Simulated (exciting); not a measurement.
Input file:

```
<input>
  <title>In</title>
  <structure speciespath="./" tshift="false">
    <crystal scale="1">
      <basevect>-3.071693123795 3.071693123795 4.674615514487</basevect>
      <basevect>3.071693123795 -3.071693123795 4.674615514487</basevect>
      <basevect>3.071693123795 3.071693123795 -4.674615514487</basevect>
    </crystal>
    <species speciesfile="In.xml" rmt="2.3">
      <atom coord="0.000000000000 0.000000000000 0.000000000000"/>
    </species>
  </structure>
  <groundstate do="fromscratch" ngridk="11 11 11" rgkmax="7.5" gmaxvr="14" lmaxapw="10" lmaxmat="10" lmaxvr="8" xctype="GGA_PBE" stype="Fermi Dirac" swidth="0.00183747" nempty="8" ValenceRelativity="iora*" epsengy="1e-06" epspot="1e-06" maxscl="80" tforce="true" outputlevel="normal"/>
  <properties>
    <chargedensityplot>
      <plot3d>
        <box grid="17 17 17">
          <origin coord="0 0 0"/>
          <point coord="1 0 0"/>
          <point coord="0 1 0"/>
          <point coord="0 0 1"/>
        </box>
      </plot3d>
    </chargedensityplot>
    <elfplot>
      <plot3d>
        <box grid="17 17 17">
          <origin coord="0 0 0"/>
          <point coord="1 0 0"/>
          <point coord="0 1 0"/>
          <point coord="0 0 1"/>
        </box>
      </plot3d>
    </elfplot>
    <exccplot>
      <plot3d>
        <box grid="17 17 17">
          <origin coord="0 0 0"/>
          <point coord="1 0 0"/>
          <point coord="0 1 0"/>
          <point coord="0 0 1"/>
        </box>
      </plot3d>
    </exccplot>
  </properties>
</input>
```

Run with:

```sh
OMP_NUM_THREADS=1 exciting_smp
```

Below, planes, directions and counts refer to the conventional cell (a = 3.25 Å, b = 3.25 Å, c = 4.95 Å, α = 90.00°, β = 90.00°, γ = 90.00°).

Space group I4/mmm.

Theory: exciting Kohn-Sham DFT of a periodic cell, PBE, all-electron LAPW+lo, shipped species files in exciting sodium.

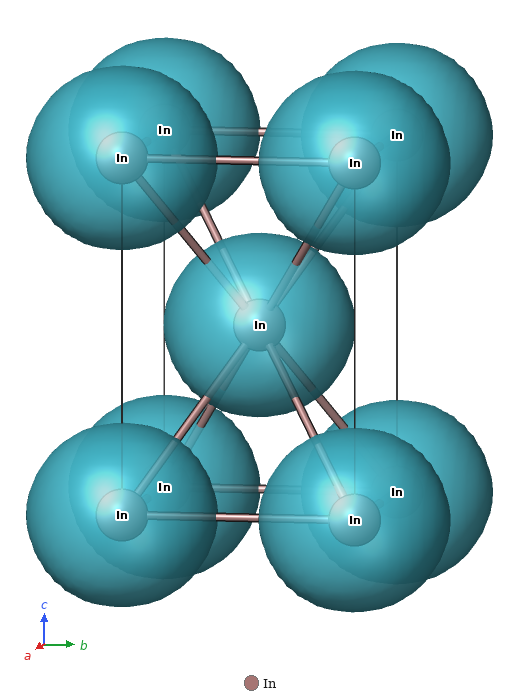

In. Isosurface of the electron density at 0.2 e/Å³ (cyan), seen slightly off an axis. Sticks mark near contacts.

The calculation treats all electrons.

How is the density connected at this value?

At this value the density breaks into separate islands. It bridges none of the near contacts. It is pinched off along the shortest In–In (3.25 Å) and In–In (3.38 Å) contacts. On the grid the lowest density along these lines, outside the cores, is 0.15 e/Å³ (In–In, 3.25 Å) and 0.12 e/Å³ (In–In, 3.38 Å).

The PBE single point behind this took 57 s (wall time) on one thread of Arm Neoverse V2. The host was shared, so the time is rough.
